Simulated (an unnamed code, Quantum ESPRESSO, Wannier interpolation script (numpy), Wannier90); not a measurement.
# HfBe2 in the unnamed code and in Quantum ESPRESSO with Wannier90, part 2 of 2

The same cell of HfBe2 goes through two programs. Which numbers are robust?

unnamed code, and Quantum ESPRESSO with Wannier90; PBE, plane waves, spinors with spin–orbit coupling; Wannier interpolation.

So far. Step 4 (Interpolation on dense meshes): On the meshes from coarse to fine the spin Hall component z:xy at 300 K reads -127, -114 and -114 (hbar/e) S/cm. The last step changes it by under 1 %. Step 5 (Self-consistent run, Quantum ESPRESSO): The run, held to time reversal, converged; its Fermi energy lies at 10.74 eV on this program's zero.

## Step 9: Sums over the zone

Level of this step: Wannier interpolation of PBE plane-wave DFT on spinors with spin-orbit coupling, PseudoDojo norm-conserving fully relativistic potentials; rigid bands, intrinsic parts (Wannier interpolation script (numpy)).

The same sums are made on Wannier90's model.

A script takes Wannier90's subspace and gauge as they are, with no iterations of its own, and reads the exact spin matrices. Pairs of states closer than 0.02 eV are damped in the spin and orbital sums (the key broadening serves the optics alone). Meshes are rounded to multiples of the Wannier mesh, and the results are averaged over the point group, which imposes its zeros and equalities. The key l_leaves_out drops the listed p shells from the orbital operator. 

The input, berry.in:

```
seed = w
model = wannier90
reduce_mesh = true
fermi_energy = 10.74005
temperature = 300
threads = 4
electrons = 8
meshes = 24 24 24  52 52 52  76 76 76
outer_window = 2.54 46.69
frozen_window = 2.54 13.74
l_leaves_out = 2 5 7  # p shells of the metals
broadening = 0.1
```

The run is started by

```
$ python berry.py berry.in
```

The log of the run:

```text
Wannier interpolation of Berry-phase quantities

 bands 70, functions 34, k-points 64 (4 4 4), neighbours 8
 states in the outer window: 62 to 66; frozen: 8 to 16
 subspace: Omega_I = 28.7505 A^2 [...]; least singular value of the projections 6.97e-02; [...]; share on the trial orbitals 0.9687
 total spread 50.1750 A^2
   n      centre (A)                     spread (A^2)
   1    0.0000    0.0000    0.0000     2.3873
   2    0.0000    0.0000    0.0000     2.3873
   3    0.0000    0.0000    0.0000     2.5352
   4    0.0000    0.0000    0.0000     2.5352
   5    0.0000    0.0000    0.0000     2.5358
   6    0.0000    0.0000    0.0000     2.5358
[...]
sums are averaged over 48 operations of the point group (24 with time reversal)
 Fermi level of the model for 8 electrons at 300 K: 10.7603 eV (+20 meV from the typed one)
 model ready after 5 s

 anomalous Hall conductivity at the Fermi level (S/cm)
   mesh            T = 0: yz          zx          xy    |  T: yz          zx          xy       seconds   points summed
   24   24   24          0.0         0.0         0.0  |         0.0         0.0         0.0       9.6     13824
   52   52   52          0.0         0.0         0.0  |         0.0         0.0         0.0       6.6      9408
   76   76   76          0.0         0.0         0.0  |         0.0         0.0         0.0      17.4     25600
 mesh 24 24 24: spin Hall z:xy x:yz y:zx    -132.3    -193.8    -421.9; orbital    1823.7    2001.2    2299.8; Nernst   0.000   0.000   0.000
 mesh 52 52 52: spin Hall z:xy x:yz y:zx    -132.4    -202.4    -384.9; orbital    1831.2    2001.1    2286.1; Nernst   0.000   0.000   0.000
 mesh 76 76 76: spin Hall z:xy x:yz y:zx    -132.6    -201.3    -404.1; orbital    1828.6    2001.1    2289.6; Nernst   0.000   0.000   0.000
 largest part removed by the averaging on the shifted mesh 24 24 24 (noise of model and mesh): ahc 0, shc 12, ohc 2

 at the Fermi level, T = 300 K: states below 8.000, density of states 1.634 /eV a cell
[...]
plasma energies xx yy zz (eV):    4.737    4.737    5.940
[...]
spin Hall conductivity ((hbar/e) S/cm); rows current, columns field
   x         0.0        0.0        0.0
             0.0        0.0     -201.3
             0.0      404.1        0.0
   y         0.0        0.0      201.3
             0.0        0.0        0.0
          -404.1        0.0        0.0
   z         0.0     -132.6        0.0
           132.6        0.0        0.0
             0.0        0.0        0.0
 orbital (atom-centred) Hall conductivity ((hbar/e) S/cm); rows current, columns field
   x         0.0        0.0        0.0
             0.0        0.0     2001.1
             0.0    -2289.6        0.0
   y         0.0        0.0    -2001.1
             0.0        0.0        0.0
          2289.6        0.0        0.0
   z         0.0     1828.6        0.0
         -1828.6        0.0        0.0
             0.0        0.0        0.0
[...]
done after 39 s
```

Wall time 39 s (4 threads of Arm Neoverse V1, shared host); peak memory 0.36 GiB; 2.5 min of CPU time.

Counting electrons on the dense mesh moves the Fermi energy by +20 meV from the typed one; the mesh and smearing of the self-consistent run and the miss of the model all enter. All sums of the script use the moved value.

The model follows the run's bands within 1.5 eV of the Fermi energy to 26 meV r.m.s. and 107 meV at worst, inside the 50 and 400 meV that were set as limits.

On the meshes from coarse to fine the spin Hall component z:xy at 300 K reads -132, -132 and -133 (hbar/e) S/cm. The last step changes it by under 1 %, so at the Fermi energy the sum has settled for this model.

## Step 10: The two chains compared

Potentials: PAW in the unnamed code, norm-conserving in Quantum ESPRESSO. Cutoffs 420 and 1020.4 eV, self-consistent meshes 6×6×7 and 6×6×7, smearing 0.05 and 0.05 eV.

```csv
quantity,unnamed code,Quantum ESPRESSO
spin Hall conductivity ((hbar/e) S/cm),-114,-133
"miss along the path near the Fermi energy, r.m.s. (eV)",0.03069,0.0259
```

The runs together, line y:zx. Table of spin Hall conductivity, y:zx by shift of the Fermi energy, zero at the neutral filling; values in (hbar/e) S/cm:

```csv
shift of the Fermi energy (eV),unnamed code,Quantum ESPRESSO
-1.50,192,198
-1.25,425,455
-1.00,595,634
-0.75,773,845
-0.50,125,308
-0.25,-424,-377
0.00,-413,-404
0.25,-293,-284
0.50,-216,-208
0.75,-235,-221
1.00,-280,-271
1.25,-431,-425
1.50,-649,-630
```

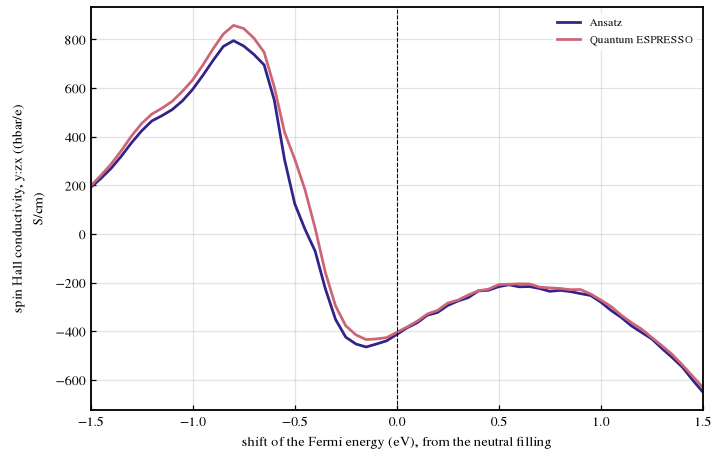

Spin Hall conductivity, y:zx, plotted against shift of the Fermi energy.

## Step 11: Size in conductance quanta

The volume an atom is 13.07 Å³, and its cube root, d = 2.36 Å, serves as a length scale. One conductance quantum over that length gives (e²/h)/d = 3.874×10⁻⁵ S / 2.36×10⁻⁸ cm = 1642 S/cm. The computed -133 (ħ/e) × S/cm is -0.08 of that. For a sample with a resistivity of 50 μΩ cm (σ = 2×10⁴ S/cm, a value assumed for the example) the spin Hall angle, θ = (2e/ħ) σ_s/σ, would be 2 × -133/20000 = -1.3 %; authors who leave out the factor 2 quote half of that.

## Step 12: Results

- spin Hall conductivity, the unnamed code: -114 (hbar/e) S/cm
- spin Hall conductivity, Quantum ESPRESSO: -133 (hbar/e) S/cm

What this shows: The spin Hall conductivities, -114 and -133, differ by 14 % of the larger. Over the scan the two curves (y:zx) lie furthest apart at a shift of -0.50 eV (125 against 308), which is 21 % of the larger curve's peak. Both models are summed by one script on like meshes, so this tests the states and the Wannier functions, not the sum. The spin operators differ too: projected for the unnamed code, exact for Quantum ESPRESSO. postw90, at 0 K, on coarse meshes and at the typed Fermi energy (-20 meV from the one used above), gives a spin Hall component z:xy of -58.6 on 20×20×20; sums at 0 K on such meshes scatter, so these are rough checks. The orbital Hall values in the logs, 1655 and 1829, use the same shells but different trial orbitals. Only the intrinsic part is computed; wherever there are carriers, scattering adds side-jump and skew parts of either sign. The cell comes from a database of computed structures and need not be a phase that has been made.

[Logs and program files are shortened in this print: banners, set-up blocks, solver, clock and traceback lines can be left out without a mark of their own.]

[Logs are printed without paths, hosts, clocks, repeated set-up lines and the standing remarks that a program may print on its own settings, such as how far it seeks lower states.]

[Hosts, paths, dates, database ids (printed as entryN), source tags and the programs' standing remarks are cut or masked in the printed files.]

[Where a cell is said to come from a database of computed structures, the database is the Materials Project.]

[Lattice constants of own cells that a recipe calls measured were typed without a cited source.]

[This study's Quantum ESPRESSO runs used version 7.5.]
